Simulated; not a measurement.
# Charge state 0 of H_i (6-fold void) in Na3ScF6 (P2_1/c), part 2 of 2

Aim: the structure, spin and electronic states of H_i (6-fold void) in Na3ScF6 (P2_1/c) with charge 0. The model is a cell of 80 host atoms with 1 H put in.

Plane-wave PAW DFT, LDA; relaxation and single points of a defect supercell.

So far: The starting structure; Relaxing the atoms, LDA.

## 2. Relaxing the atoms, LDA (continued)

Level of this step: plane-wave PAW DFT, LDA; relaxation of all atoms of a defect supercell.

Relaxation path:

```csv
step,energy less that of the first step (eV),largest force component (eV/Å)
1,0.0000,1.5266
2,-0.6190,0.8805
3,-0.9037,0.1816
4,-0.9711,0.1117
5,-1.0042,0.0747
6,-1.0071,0.0874
7,-1.0137,0.0751
8,-1.0165,0.0305
9,-1.0182,0.0236
10,-1.0192,0.0175
11,-1.0197,0.0143
12,-1.0206,0.0079
13,-1.0206,0.0079
14,-1.0209,0.0098
```

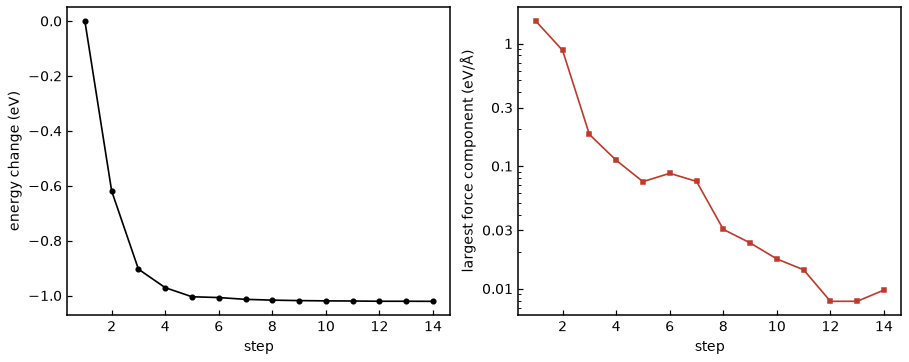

Energy and largest force along the relaxation.

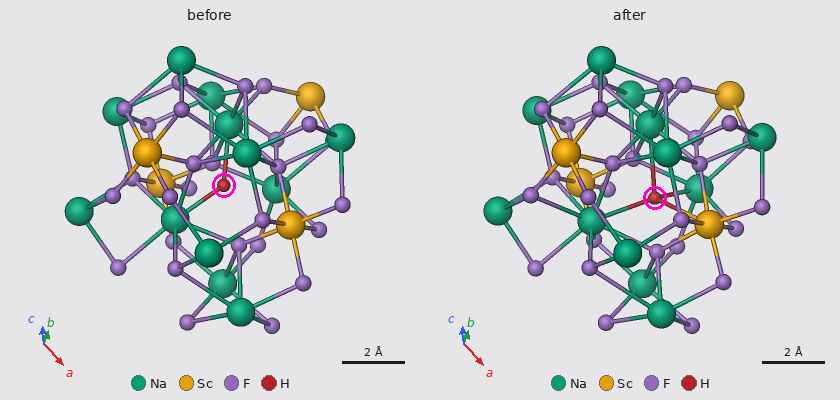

Before and after: the atoms that start within 5 Å of the centre. H81, which moves most, is ringed if it is among them.

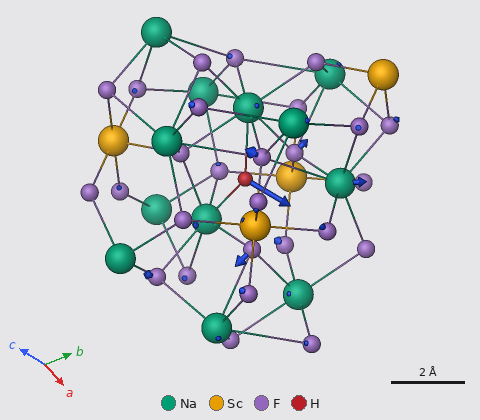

Displacements in the relaxation from the typed sites near the centre, exaggerated, the mean shift taken out; the longest in the cell stands for 0.80 Å.

The atoms that moved most (Å, from the sites as typed, ahead of the random displacement, the mean shift of all atoms taken out):

```csv
atom,dx,dy,dz,length
H81,-0.551,0.016,0.574,0.796
F41,-0.135,0.152,-0.229,0.306
F57,0.179,0.196,-0.130,0.296
Na14,-0.052,-0.066,0.230,0.245
F33,0.097,-0.092,0.160,0.208
F54,0.044,-0.092,-0.149,0.180
F49,0.106,0.104,-0.060,0.160
F60,0.064,0.080,-0.067,0.122
```

The largest force component ends at 0.0098 eV/Å, within the tolerance of 0.01 eV/Å. The energy fell by 1.02 eV, counted from the randomly displaced start.

Neighbours of H81 at the end:

```csv
atom,distance (Å)
F41,1.944
F33,1.980
Na14,2.235
F57,2.262
Na6,2.361
Na22,2.450
Sc27,2.496
F73,2.706
```

## 3. Levels and charges at this geometry

This run also reports how far each state near the gap is spread, and the spin density at the nuclei.

The input, q0_M1.point/input.yaml:

```yaml
crystal:
  checkpoint: "../q0_M1.relax_smeared.run"
  host: checkpoint
basis:
  ecutwfc: 420
  xc_grid: 2
hamiltonian:
  xc: lda
kpoints:
  mp_grid: { grid: [1, 1, 1] }
magnetization:
  spin_polarized: true
  initial_magnetization: 1
  spin_locking: { lock_magnetization: hard }
scf:
  occupations: { method: fermi_dirac, width: 0.01 }
  max_iter: 80
output:
  forces: true
  eigenvalues: true
  charged_corrections:
    epsilon: [2.12, 2.1, 2.11]
    static_epsilon: [[7.51, 0.0, -5.63], [0.0, 7.03, 0.0], [-5.63, 0.0, 29.1]]
    defect_position: [0.24675, 0.2619, 0.075462]
  eigenstates: { localisation: true }
  populations: true
  efg: {}
  band_densities: [{ bands: [v1, v1] }, { bands: [c1, c1] }]
  write_density: true
  write_potential: true
  volumetric_format: npy
checkpoint:
  write: "../q0_M1.point.run"
  compress: false
  write_wavefunctions: false
  write_every: 100000
```

The run is started by

```console
dft run input.yaml --threads 4 --pin off --max-ram 7536MiB --backend cpu --events-out ev --progress --plain --runs-dir out
```

Numbers of over 12 decimals in the logs are rounded to 6 here.

Output:

```text
[...]
crystal.checkpoint: the structure is that of <dir>, a `relax` run, at its step 14: its result, under lda at a charge of 0 e; 81 atoms read, 1 with a starting moment; this run starts in the magnetic order that was found there; [...]
[...]
Crystal: 81 atoms, lattice volume = 970.464 Å³
Basis set: ecut = 420 eV, 18977 PW (Γ), exchange–correlation on 200×144×200 points (8 copies of the dense FFT grid, shifted against one another)
Bands: 402, of which v1, the nominal top of the filled ones, is band 321 counted from 1 (320 counted from 0)
Symmetry: 1 space group operations
[...]
k-points: 1
[...]
Starting moments: Σ|m| = 1 μB on 1 of 81 sites
[...]
SCF iter   1: F=—  HF=-90230.892540 eV  |F-HF|=—  |Δ(HF+E_count)|=         —  Δρ=8.87e-2 (↑8.79e-2 ↓8.87e-2)  dr2=2.52e2  dr2_m=7.29e-2  M=1.000 μB ∫|m|=1.014 μB  β_m=0.30  ethr=3.10e-3  ⟨swp⟩=5.0  Hψ=2675  notcnv=0  defer=26
[...]
SCF iter  12: F=-90153.135334 eV  HF=-90153.135334 eV  |F-HF|=4.03e-8  |Δ(HF+E_count)|=   7.55e-9  Δρ=1.46e-6 (↑1.42e-6 ↓1.46e-6)  dr2=6.48e-8  dr2_m=6.00e-11  M=1.000 μB ∫|m|=1.024 μB  ethr=1.56e-11  ⟨swp⟩=14.0  Hψ=5660  notcnv=0
SCF 1 converged in 12 iterations: F = -90153.135334 eV  dr2 = 6.48e-8
[...]
SCF converged after 12 iterations
[...]
Magnetization: 1.0000 μB (321.0000 up, 320.0000 down)
Absolute magnetization: 1.0248 μB (∫|ρ↑−ρ↓|, with the PAW one-centre terms)
[...]
Per-site moments (μB) at R_I (Å): [(6.454023270219156e-5, 0.917415), (0.00105703, 0.900046), (1.2109170099895919e-5, 0.918270), [... 78 left out ...]
Free energy (F): -90153.135334 eV
[...]
Internal energy: -90153.135334 eV  (E = F + TS)
E sigma→0 (E₀):  -90153.135334 eV
Fermi energy:    5.196397 (↑ 6.335141, ↓ 3.762527) eV
[...]
--- Forces (eV/Å), atoms counted from 1 ---
  atom   1  Na    -0.00028323     0.00033717    -0.00287103
  atom   2  Na     0.00082877     0.00018601     0.00056620
  [... 3 atoms left out ...]
  atom   6  Na     0.00145051    -0.00123009     0.00290205
  [... 7 atoms left out ...]
  atom  14  Na    -0.00345301    -0.00092343    -0.00506380
  [... 7 atoms left out ...]
  atom  22  Na     0.00040370    -0.00285185    -0.00057288
  [... 4 atoms left out ...]
  atom  27  Sc    -0.00975169     0.00422491     0.00182979
  [... 5 atoms left out ...]
  atom  33  F     -0.00072980    -0.00018044    -0.00093388
  [... 7 atoms left out ...]
  atom  41  F      0.00085741    -0.00195652     0.00009926
  [... 15 atoms left out ...]
  atom  57  F      0.00419713     0.00049865     0.00177890
  [... 15 atoms left out ...]
  atom  73  F      0.00096009     0.00224803    -0.00020292
  [... 5 atoms left out ...]
  atom  79  F      0.00004927     0.00010962    -0.00155419
  [... 1 atom left out ...]
  atom  81  H     -0.00144173    -0.00082689     0.00372396
  max |Σ_I F_I| component: 1.79e-5 eV/Å
--- PAW observables at the nuclei: V_zz in 10²¹ V/m², potentials from the cell's mean, atoms counted from 1 ---
  [... 10 lines on atoms farther from the defect left out ...]
  atom   6  Na V_zz =    -0.821920   η = 0.7227   by run symmetry: allowed
            electrostatic potential = -976.969404 V   contact ρ = 5836.467832 e/Å³   contact ρ_s (e/Å³): all electrons +0.077848, valence +0.077442
  [... 14 lines on atoms farther from the defect left out ...]
  atom  14  Na V_zz =    -0.815150   η = 0.8219   by run symmetry: allowed
[...]
atom  22  Na V_zz =    -0.718958   η = 0.4361   by run symmetry: allowed
[...]
atom  27  Sc V_zz =    +2.035946   η = 0.4845   by run symmetry: allowed
[...]
atom  33  F  V_zz =    -2.013937   η = 0.9305   by run symmetry: allowed
[...]
atom  41  F  V_zz =    -2.229609   η = 0.4464   by run symmetry: allowed
[...]
atom  57  F  V_zz =    +1.584038   η = 0.1648   by run symmetry: allowed
[...]
atom  73  F  V_zz =    +1.586851   η = 0.9262   by run symmetry: allowed
[...]
atom  79  F  V_zz =    +1.628878   η = 0.4805   by run symmetry: allowed
[...]
atom  81  H  V_zz =    +0.186515   η = 0.5084   by run symmetry: allowed
[...]
--- Band table (eV) ---
[...]
--- Löwdin populations: 81 sites ---
  site symbol       q [e]    m [muB]
     0     Na      8.2223     0.0012
     1     Na      8.2213     0.0022
  [... 3 atoms left out ...]
     5     Na      8.2304     0.0099
  [... 7 atoms left out ...]
    13     Na      8.2323     0.0154
  [... 7 atoms left out ...]
    21     Na      8.2293     0.0077
  [... 4 atoms left out ...]
    26     Sc      9.7140     0.0166
  [... 5 atoms left out ...]
    32      F      7.5489     0.0595
  [... 7 atoms left out ...]
    40      F      7.5543     0.0790
  [... 15 atoms left out ...]
    56      F      7.5613     0.0360
  [... 15 atoms left out ...]
    72      F      7.5680     0.0062
  [... 5 atoms left out ...]
    78      F      7.5752     0.0005
  [... 1 atom left out ...]
    80      H      1.0174     0.7319
  spilling = 0.002628 (of n_electrons = 641.000000)
--- Band densities, each state counted as filled ---
  window                                       electrons  max residual (eV)  cut levels
  bands: [v1, v1]                    1.000000 + 1.000000             1.4e-4           0
  bands: [c1, c1]                    1.000000 + 1.000000             2.8e-4           0
```

Run time: 50 s. Hardware: 4 threads of Arm Neoverse V1, shared host; peak memory 2.4 GiB.

From eigenstates.tsv, first k-point; energies on the run's zero. The participation number counts the atoms that a state is spread over, of 81; bands count from 0.

```csv
spin,band,energy (eV),occupation,participation,largest share on,share
down,314,1.222,1.00,27.5,F42,0.08
down,315,1.232,1.00,13.5,F47,0.15
down,316,1.245,1.00,27.8,F36,0.09
down,317,1.252,1.00,17.4,F35,0.14
down,318,1.264,1.00,12.4,F77,0.16
down,319,1.298,1.00,22.8,F51,0.13
down,320,6.226,0.00,2.7,H81,0.59
down,321,8.533,0.00,40.6,Sc27,0.11
down,322,8.676,0.00,2.2,Sc27,0.67
down,323,8.701,0.00,2.1,Sc32,0.68
down,324,8.710,0.00,8.1,Sc25,0.21
up,315,1.228,1.00,19.7,F47,0.13
up,316,1.236,1.00,24.5,F36,0.11
up,317,1.242,1.00,18.7,F77,0.13
up,318,1.248,1.00,16.3,F35,0.16
up,319,1.292,1.00,25.3,F51,0.11
up,320,4.167,1.00,2.7,H81,0.57
up,321,8.504,0.00,58.5,Sc27,0.07
up,322,8.661,0.00,2.1,Sc27,0.68
up,323,8.698,0.00,7.5,Sc27,0.22
up,324,8.699,0.00,3.6,Sc32,0.50
up,325,8.713,0.00,5.3,Sc26,0.34
```

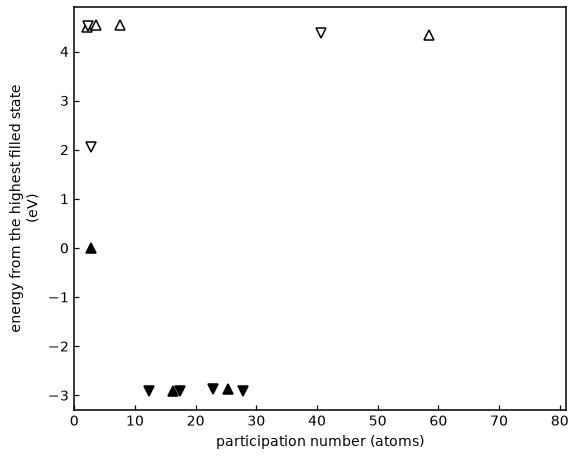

States next to the filling edge at the first k-point: energy against spread. Filled marks are occupied, open marks empty; triangles up and down are the spins.

Under LDA at the zone centre alone, the highest filled state is spin up, spread over 3 of 81 atoms, and the lowest empty one, 2.06 eV above it, is spin down, spread over 3 of 81 atoms.

Valence electrons by atom (Löwdin), nearest atoms first, with the excess over far atoms of the same element, which can also hold differences between inequivalent host sites (the log counts sites from 0):

```csv
atom,distance from the centre (Å),electrons,excess
H81,0.80,1.017,-
F73,1.92,7.568,-0.002
Na22,1.98,8.229,0.009
Na6,2.05,8.230,0.010
F57,2.10,7.561,-0.009
F33,2.13,7.549,-0.022
F41,2.22,7.554,-0.016
Sc27,2.67,9.714,0.006
```

The largest moments in the atoms' spheres: H81 0.54, F41 0.08, F33 0.07, F57 0.04, F73 0.01, F71 0.01 μB.

Contact couplings A = (2/3) μ0 ge μB gN μN ρs / (2S h), for each element's most abundant magnetic isotope:

```csv
atom,isotope,distance from the centre (Å),contact spin density (e/Å³),A (MHz)
H81,1H,0.80,1.84,1219.2
F41,19F,2.22,0.792,494.1
F33,19F,2.13,0.790,492.3
F57,19F,2.10,0.318,198.4
F73,19F,1.92,0.0903,56.3
Na14,23Na,2.90,0.171,30.1
F71,19F,3.41,0.0477,29.7
F49,19F,3.14,0.0382,23.8
F65,19F,3.92,0.0232,14.5
Na6,23Na,2.05,0.0778,13.6
```

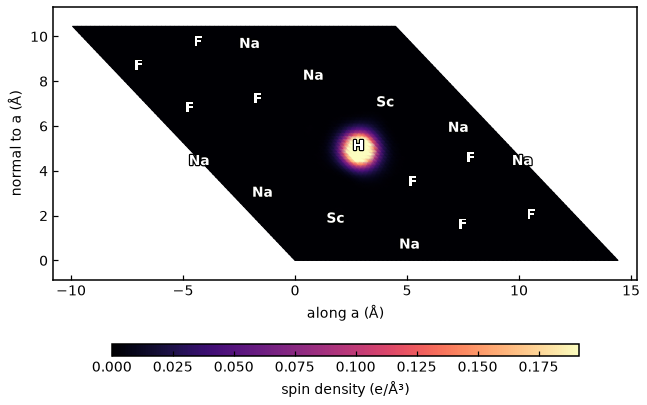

Spin density in the ac plane at fractional y = 0.262, through the centre, with atoms of Na and Sc and F and H within 0.45 Å of it.

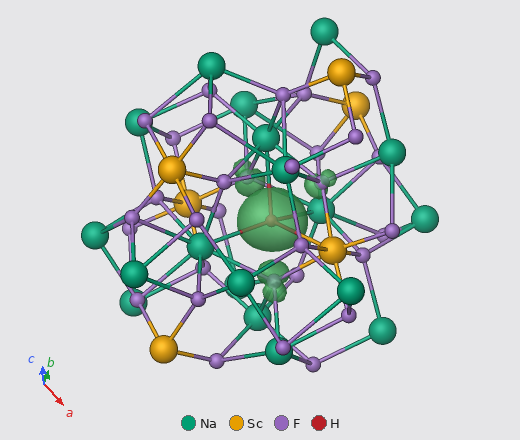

Surface of spin density = 0.044 e/Å³, which holds about 70 % of the integral of its size. Atoms within 5.5 Å of the centre are drawn.

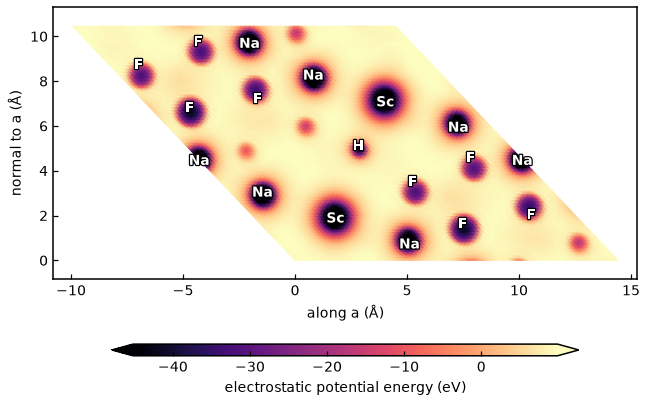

Electrostatic potential energy in the ac plane at fractional y = 0.262, through the centre, with atoms of Na and Sc and F and H within 0.45 Å of it. With pseudopotentials it is smooth inside the atoms' cores, unlike the true potential.

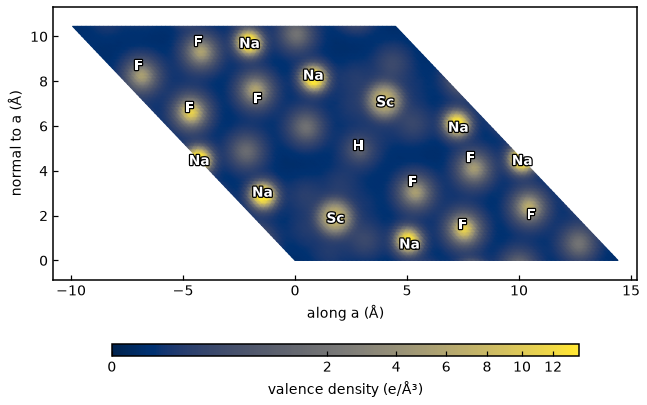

Valence density in the ac plane at fractional y = 0.262, through the centre, with atoms of Na and Sc and F and H within 0.45 Å of it. It is the smooth field of the valence electrons, not physical close to the nuclei. The colour scale is stretched toward low values.

From the caveats of place-levels on the LDA run of this state at the zone centre alone, each cut to its opening words:

- charge 0 (1 μB): its only k-point is the zone centre, where a defect's energies can be off by tenths of an eV or more
- charge 0 (1 μB): its displacements don't fall off away from the defect: farther atoms stand 0.042 Å off the host's places
- charge 0 (1 μB): it set out from the moments of a save, which an earlier run chose
- charge 0 (1 μB): flagged: stability check not made

## 4. What came out

```json
{"charge": "0", "total moment": "1.00 μB, locked in the input", "energy gained in the first finished relaxation of this state as set up": "1.02 eV, from the start as set up", "largest displacement from the places given at the start": "0.80 Å", "neighbours of H81": "F 1.94, F 1.98, Na 2.23, F 2.26, Na 2.36, Na 2.45, Sc 2.50 Å", "highest filled state at the first k-point": "spin up, spread over 3 of 81 atoms", "lowest empty state at the first k-point": "2.06 eV above it, spin down, spread over 3 of 81 atoms", "largest moment in an atom's sphere": "0.54 μB on H81", "largest contact hyperfine coupling": "1219 MHz (1H, H81)"}
```

What this shows: At charge 0 the cell relaxes by 1.02 eV from its start (a figure that depends in part on that start) in its first finished relaxation; after the last one (LDA) atoms stand up to 0.80 Å from the places given at the start; at the first k-point the highest filled state is spread over 3 of 81 atoms and the lowest empty one lies 2.06 eV above it. place-levels (LDA) holds charge 0 at 1 μB, and puts (0/−1) at 4.02 eV above the valence top, with a gap of 7.12 eV. The energy fell by 1.021 eV from the randomly displaced start; against the sites as typed, H81 ends farthest off, by 0.80 Å, once the mean shift is taken out. H81 ends 0.80 Å from where it was put, so the defect's name tells the start alone. Keep in mind: sampling at the zone centre alone can move energies of charged and open-shell states by tenths of an eV or more in cells of this size; LDA makes the gap too small and tends to spread out bound carriers.

[Logs are printed without paths, hosts, clocks, repeated set-up lines and the standing remarks that a program may print on its own settings, such as how far it seeks lower states.]

[Hosts, paths, dates, database ids (printed as entryN), source tags and the programs' standing remarks are cut or masked in the printed files.]

[A defect's name tells the site on which it was built; relaxed atoms can leave that site.]

[For some hosts the program warned that the k-mesh of the response run may be too coarse for force constants and the static dielectric constant; such warnings are not shown here.]
